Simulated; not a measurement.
**ThCu$_{2}$P$_{2}$: a changed input and its effect**

System: ThCu$_{2}$P$_{2}$ (P-3m1, 5 atoms in the cell).
Method of the first run: DFT, PBE, PAW, plane waves, scalar-relativistic, spin-polarised.

The structure derives from an entry of the Crystallography Open Database. Text and figures count atoms from 1; the logs count them from 0 in places.

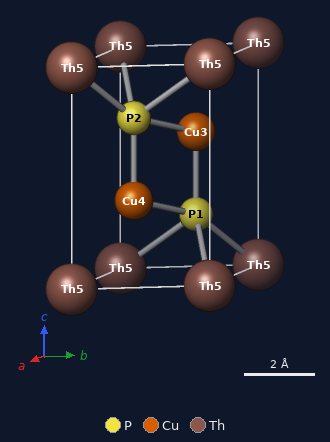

Figure 1. The input geometry (ball-and-stick view of the cell of the calculation, seen slightly off an axis; atoms are numbered from 1 in the order of the input).

**Input file, the first run**
```yaml
crystal:
  lattice:
    - [4.02799986, 0.0, 0.0]
    - [-2.01399993, 3.4883502, 0.0]
    - [0.0, 0.0, 6.469]
  atoms:
    - { symbol: P, position: [0.33333333, 0.66666667, 0.2645] }
    - { symbol: P, position: [0.66666667, 0.33333333, 0.7355] }
    - { symbol: Cu, position: [0.33333333, 0.66666667, 0.637], spin: 1.0 }
    - { symbol: Cu, position: [0.66666667, 0.33333333, 0.363], spin: 1.0 }
    - { symbol: Th, position: [0.0, 0.0, 0.0] }
magnetization:
  spin_polarized: true
  initial_magnetization: 2
  spin_locking: { lock_magnetization: hard }
hamiltonian:
  xc: pbe
  pseudopotentials: { kind: paw }
basis:
  ecutwfc: 420
kpoints:
  mp_grid: { grid: [6, 6, 3] }
scf:
  occupations: { method: fermi_dirac, width: 0.03 }
  lower_state_search: "off"
  max_iter: 150
output:
  forces: true
  stress: true
```

Command:
```bash
dft run input.yaml --threads 2 --pin off --max-ram 5120MiB --backend cpu --events-out ev --progress --plain --runs-dir out
```

Hardware: 2 threads of Intel Xeon (Granite Rapids), 192 GiB of memory available, shared host.

**Output, shortened to warnings, some set-up lines, iterations and results (the first run)**
```
Warning: output.stress: scf.convergence.dr2_threshold = 1e-7 eV (the SCF's general default) is looser than the 5e-10 eV advised for a printed stress (1e-10 eV for each atom of the cell: 5). What an SCF threshold leaves in a stress goes as its square root, and in the free energy as the threshold itself, and one threshold admits the most on a small cell: of the crystals measured, under no hybrid …
Basis set: ecut = 420 eV, 1785 PW (Γ), exchange–correlation on 54×54×90 points (8 copies of the dense FFT grid, shifted against one another)
Symmetry: 12 space group operations
k-points: 17 of 108
Initial density: superposition of atomic densities (chi_scale 0.1, normalization cell, long waves kept (reshape's long-wave potential 0.03 eV rms))
[...]
SCF iter   1: F=—  HF=-28036.568977 eV  |F-HF|=—  |Δ(HF+E_count)|=         —  Δρ=6.29e-1 (↑6.29e-1 ↓6.10e-1)  dr2=1.99e3  dr2_m=1.13e-1  M=2.000 μB ∫|m|=2.130 μB  β_m=0.30  …
SCF iter   2: F=—  HF=-28074.098582 eV  |F-HF|=—  |Δ(HF+E_count)|=    3.75e1  Δρ=3.37e-1 (↑2.09e-1 ↓3.37e-1)  dr2=1.58e2  dr2_m=3.84e0  M=2.000 μB ∫|m|=2.000 μB  β_m=0.26  …
SCF iter   3: F=—  HF=-28015.704732 eV  |F-HF|=—  |Δ(HF+E_count)|=    5.84e1  Δρ=2.13e-1 (↑1.17e-1 ↓2.13e-1)  dr2=6.62e1  dr2_m=2.27e0  M=2.000 μB ∫|m|=2.000 μB  β_m=0.55  …
SCF iter   4: F=—  HF=-28000.024910 eV  |F-HF|=—  |Δ(HF+E_count)|=    1.57e1  Δρ=5.05e-2 (↑3.19e-2 ↓5.05e-2)  dr2=8.43e0  dr2_m=1.55e-1  M=2.000 μB ∫|m|=2.000 μB  β_m=0.77  …
SCF iter   5: F=—  HF=-28000.534929 eV  |F-HF|=—  |Δ(HF+E_count)|=   5.10e-1  Δρ=8.07e-2 (↑5.25e-2 ↓8.07e-2)  dr2=1.35e1  dr2_m=1.76e-1  M=2.000 μB ∫|m|=2.000 μB  β_m=0.69  …
SCF iter   6: F=—  HF=-27998.612719 eV  |F-HF|=—  |Δ(HF+E_count)|=    1.92e0  Δρ=3.59e-2 (↑2.79e-2 ↓3.59e-2)  dr2=4.01e0  dr2_m=1.38e-2  M=2.000 μB ∫|m|=2.000 μB  β_m=0.84  …
SCF iter   7: F=—  HF=-27997.938362 eV  |F-HF|=—  |Δ(HF+E_count)|=   6.74e-1  Δρ=7.68e-3 (↑4.95e-3 ↓7.68e-3)  dr2=2.45e-1  dr2_m=9.66e-3  M=2.000 μB ∫|m|=2.000 μB  β_m=0.92  …
SCF iter   8: F=—  HF=-27997.897758 eV  |F-HF|=—  |Δ(HF+E_count)|=   4.06e-2  Δρ=7.85e-3 (↑3.25e-3 ↓7.85e-3)  dr2=6.89e-2  dr2_m=4.92e-3  M=2.000 μB ∫|m|=2.001 μB  β_m=0.96  …
SCF iter   9: F=—  HF=-27997.884560 eV  |F-HF|=—  |Δ(HF+E_count)|=   1.32e-2  Δρ=3.48e-3 (↑2.10e-3 ↓3.48e-3)  dr2=2.32e-2  dr2_m=4.13e-4  M=2.000 μB ∫|m|=2.001 μB  β_m=0.98  …
SCF iter  10: F=—  HF=-27997.882724 eV  |F-HF|=—  |Δ(HF+E_count)|=   1.84e-3  Δρ=1.66e-3 (↑1.04e-3 ↓1.66e-3)  dr2=5.24e-3  dr2_m=8.29e-5  M=2.000 μB ∫|m|=2.001 μB  β_m=0.99  …
SCF iter  11: F=—  HF=-27997.882059 eV  |F-HF|=—  |Δ(HF+E_count)|=   6.65e-4  Δρ=1.48e-4 (↑1.11e-4 ↓1.48e-4)  dr2=5.38e-5  dr2_m=4.68e-7  M=2.000 μB ∫|m|=2.001 μB  β_m=1.00  …
SCF iter  12: F=—  HF=-27997.882060 eV  |F-HF|=—  |Δ(HF+E_count)|=   9.32e-7  Δρ=3.90e-5 (↑2.56e-5 ↓3.90e-5)  dr2=3.19e-6  dr2_m=4.59e-8  M=2.000 μB ∫|m|=2.001 μB  β_m=1.00  …
SCF iter  13: F=-27997.882060 eV  HF=-27997.882060 eV  |F-HF|=1.06e-8  |Δ(HF+E_count)|=   1.32e-7  Δρ=3.07e-6 (↑2.95e-6 ↓3.07e-6)  dr2=4.64e-8  dr2_m=2.04e-10  M=2.000 μB …
SCF 1 converged in 13 iterations: F = -27997.882060 eV  dr2 = 4.64e-8
SCF converged after 13 iterations
Stability checked in part: among states of this total moment the steps that led to this state did not find it unstable. No probe was made; neither looks for a lower state of another moment (fixed_total_moment; see scf.lower_state_search)
Magnetization: 2.0000 μB (31.0000 up, 29.0000 down)
Absolute magnetization: 2.0011 μB (∫|ρ↑−ρ↓|, with the PAW one-centre terms)
Spin contamination: 0.0018 ħ² per cell (⟨S²⟩ above its minimum at these occupations)
Per-site moments (μB) at R_I (Å): [(0.18019576956977287, 0.9940022812500001), (0.18019576956977282, 0.9940022812500001), (0.24150866781733416, 0.9940022812500001), (0.2415086678173341, 0.9940022812500001), (0.3570229281643195, 1.1909722090042234)]
Free energy (F): -27997.882060 eV
Harris-Foulkes:  -27997.882060 eV  (|F-HF|=1.06e-8)
Internal energy: -27997.872963 eV  (E = F + TS)
E sigma→0 (E₀):  -27997.877511 eV
Entropy (-TS):   -0.009097 eV (-1.819 meV/atom)
Fermi energy:    13.192789 (↑ 14.214465, ↓ 12.171114) eV
--- Per-component energies (eV) ---
  E_band       = -842.423093
  E_kinetic    = 968.254351
  E_local      = -11730.405067  (includes V_loc(G=0)·N_el)
  E_nonlocal   = 1006.943494
  E_hartree    = 5204.788768
  E_xc         = -692.130814
  E_vxc        = -531.878820  (∫ρ·V_xc dr)
  E_paw        = -16513.345988  (= ΣΔE_a)
  E_vpaw       = -964.927141  (= ΣTr[D̂ρ^β])
  E_aug_tail   = 0.000525  (compensation charges beyond the density's cutoff)
  E_ewald      = -6241.978229
  E_smearing   = -0.009097  (= −TS)
  E_closure    = -0.000000  (closes the sum)
  Σ components = -27997.882060   (vs F -27997.882060, Δ=0.00e0)
--- Forces (eV/Å), atoms counted from 1 ---
  atom   1  P      0.00000000    -0.00000000     0.90022709
  atom   2  P      0.00000000     0.00000000    -0.90022709
  atom   3  Cu     0.00000000    -0.00000000    -0.24461912
  atom   4  Cu     0.00000000     0.00000000     0.24461912
  atom   5  Th     0.00000000    -0.00000000     0.00000000
  max |Σ_I F_I| component: 3.70e-17 eV/Å
--- Stress (GPa, compression-positive) ---
       -0.013890       0.000000       0.000000
       -0.000000      -0.013890      -0.000000
        0.000000      -0.000000       3.413205
  P = ⅓ Tr σ = 1.1285 GPa (11.285 kbar)
```

The input of the second run differs as follows (lines with − go, lines with + come):
```diff
-  initial_magnetization: 2
-  spin_locking: { lock_magnetization: hard }
-  max_iter: 150
```

Predict how the results change.

The total moment is fixed by the input in the first run, so the state need not be the lowest. With the same functional and potentials, the second run lies 286.0 meV per atom lower. The net moment of the cell goes from 2.00 to 0.00 μB. The pressure goes from 1.13 to 0.30 GPa. The largest force goes from 0.900 to 0.218 eV/Å. The SCF takes 17 iterations against 13.

**Output, shortened to warnings, some set-up lines, iterations and results (the second run)**
```
WARN: the starting moments were not kept: the SCF closed with an absolute magnetisation of 2.5e-6 μB, where they sum to 2 μB in size (2 sites). That is at most 0.1 of that sum. Measured as dr2_m measures the in/out step, that magnetisation stands 5.0e-13 eV from none, at or under the dr2_threshold of 1.0e-7 eV: it is no larger than a step whose dr2_m would equal this threshold. The system may …
Basis set: ecut = 420 eV, 1785 PW (Γ), exchange–correlation on 54×54×90 points (8 copies of the dense FFT grid, shifted against one another)
Symmetry: 12 space group operations
k-points: 17 of 108
Initial density: superposition of atomic densities (chi_scale 0.1, normalization cell, long waves kept (reshape's long-wave potential 0.03 eV rms))
[...]
SCF iter   1: F=—  HF=-28036.573374 eV  |F-HF|=—  |Δ(HF+E_count)|=         —  Δρ=6.23e-1 (↑6.23e-1 ↓6.12e-1)  dr2=1.97e3  dr2_m=4.60e-2  M=2.335 μB ∫|m|=2.380 μB  β_m=1.00  …
SCF iter   2: F=—  HF=-28075.983612 eV  |F-HF|=—  |Δ(HF+E_count)|=    3.94e1  Δρ=3.35e-1 (↑2.10e-1 ↓3.35e-1)  dr2=1.57e2  dr2_m=3.73e0  M=0.000 μB ∫|m|=0.156 μB  β_m=0.30  …
SCF iter   3: F=—  HF=-28015.528959 eV  |F-HF|=—  |Δ(HF+E_count)|=    6.05e1  Δρ=1.92e-1 (↑1.10e-1 ↓1.92e-1)  dr2=6.75e1  dr2_m=1.68e0  M=0.000 μB ∫|m|=0.134 μB  β_m=0.30  …
SCF iter   4: F=—  HF=-28003.503885 eV  |F-HF|=—  |Δ(HF+E_count)|=    1.20e1  Δρ=8.42e-2 (↑3.88e-2 ↓8.42e-2)  dr2=2.07e1  dr2_m=7.76e-1  M=0.000 μB ∫|m|=0.143 μB  β_m=0.30  …
SCF iter   5: F=—  HF=-28009.697415 eV  |F-HF|=—  |Δ(HF+E_count)|=    6.19e0  Δρ=1.33e-1 (↑9.00e-2 ↓1.33e-1)  dr2=2.52e1  dr2_m=4.32e-1  M=0.000 μB ∫|m|=0.075 μB  β_m=0.30  …
[... 8 lines ...]
SCF iter  14: F=—  HF=-27999.312104 eV  |F-HF|=—  |Δ(HF+E_count)|=   1.38e-5  Δρ=5.46e-5 (↑5.46e-5 ↓2.97e-5)  dr2=7.44e-6  dr2_m=2.20e-7  M=-0.000 μB ∫|m|=0.001 μB  β_m=0.82  …
SCF iter  15: F=—  HF=-27999.312105 eV  |F-HF|=—  |Δ(HF+E_count)|=   1.29e-6  Δρ=8.65e-6 (↑8.65e-6 ↓5.35e-6)  dr2=1.46e-7  dr2_m=7.38e-9  M=-0.000 μB ∫|m|=0.000 μB  β_m=0.91  …
SCF iter  16: F=-27999.312105 eV  HF=-27999.312105 eV  |F-HF|=5.04e-9  |Δ(HF+E_count)|=   1.68e-7  Δρ=3.22e-6 (↑3.22e-6 ↓2.57e-6)  dr2=2.33e-8  dr2_m=1.62e-10  M=0.000 μB …
SCF iter  17: F=-27999.312105 eV  HF=-27999.312105 eV  |F-HF|=1.23e-9  |Δ(HF+E_count)|=   6.48e-9  Δρ=7.66e-7 (↑7.66e-7 ↓6.33e-7)  dr2=2.75e-9  dr2_m=7.18e-12  M=0.000 μB …
SCF 1 converged in 17 iterations: F = -27999.312105 eV  dr2 = 2.75e-9
SCF converged after 17 iterations
Magnetization: 0.0000 μB (30.0000 up, 30.0000 down)
Absolute magnetization: 0.0000 μB (∫|ρ↑−ρ↓|, with the PAW one-centre terms)
Spin contamination: 0.0000 ħ² per cell (⟨S²⟩ above its minimum at these occupations)
Per-site moments (μB) at R_I (Å): [(4.7405679830019327e-7, 0.9940022812500001), (4.740567982669784e-7, 0.9940022812500001), (-1.8294125722305075e-7, 0.9940022812500001), (-1.8294125733619442e-7, 0.9940022812500001), (-1.7832868722803158e-7, 1.1909722090042234)]
Free energy (F): -27999.312105 eV
Harris-Foulkes:  -27999.312105 eV  (|F-HF|=1.23e-9)
Internal energy: -27999.312070 eV  (E = F + TS)
E sigma→0 (E₀):  -27999.312088 eV
Entropy (-TS):   -0.000035 eV (-0.007 meV/atom)
Fermi energy:    13.176895 eV
--- Per-component energies (eV) ---
  E_band       = -835.525205
  E_kinetic    = 968.467033
  E_local      = -11742.590419  (includes V_loc(G=0)·N_el)
  E_nonlocal   = 1009.409183
  E_hartree    = 5215.769756
  E_xc         = -692.447515
  E_vxc        = -532.174714  (∫ρ·V_xc dr)
  E_paw        = -16515.942404  (= ΣΔE_a)
  E_vpaw       = -970.170331  (= ΣTr[D̂ρ^β])
  E_aug_tail   = 0.000525  (compensation charges beyond the density's cutoff)
  E_ewald      = -6241.978229
  E_smearing   = -0.000035  (= −TS)
  E_closure    = 0.000000  (closes the sum)
  Σ components = -27999.312105   (vs F -27999.312105, Δ=0.00e0)
--- Forces (eV/Å), atoms counted from 1 ---
  atom   1  P      0.00000000    -0.00000000     0.21822927
  atom   2  P      0.00000000     0.00000000    -0.21822927
  atom   3  Cu     0.00000000    -0.00000000     0.01206685
  atom   4  Cu     0.00000000     0.00000000    -0.01206685
  atom   5  Th    -0.00000000    -0.00000000     0.00000000
  max |Σ_I F_I| component: 5.55e-17 eV/Å
--- Stress (GPa, compression-positive) ---
        0.190385       0.000000       0.000000
        0.000000       0.190385       0.000000
        0.000000       0.000000       0.520405
  P = ⅓ Tr σ = 0.3004 GPa (3.004 kbar)
```

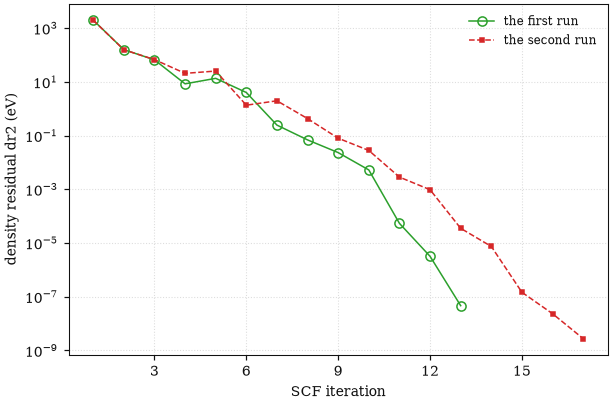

Figure 2. Convergence of the two runs: density residual dr2 against the SCF iteration. The first run takes 13 iterations in all, and the second run takes 17.

**The two runs side by side**

```tsv
quantity	the first run	the second run
outcome	converged	converged
free energy per atom (eV)	−5599.5764	−5599.8624
energy per atom, smearing taken to zero (eV)	−5599.5755	−5599.8624
net moment of the cell (μB)	2.00	0.00
absolute moment of the cell (μB)	2.00	0.00
pressure (GPa)	1.13	0.30
largest force (eV/Å)	0.900	0.218
SCF iterations	13	17
irreducible k-points	17	17
plane waves at Γ	1785	1785
wall time (shared host)	3.2 s	4.3 s
```

For both runs: Spin–orbit coupling is left out, which matters for Th. For the first run: Warnings: the SCF threshold is looser than advised for the printed stress. For the second run: Warnings: some starting moments were not kept.
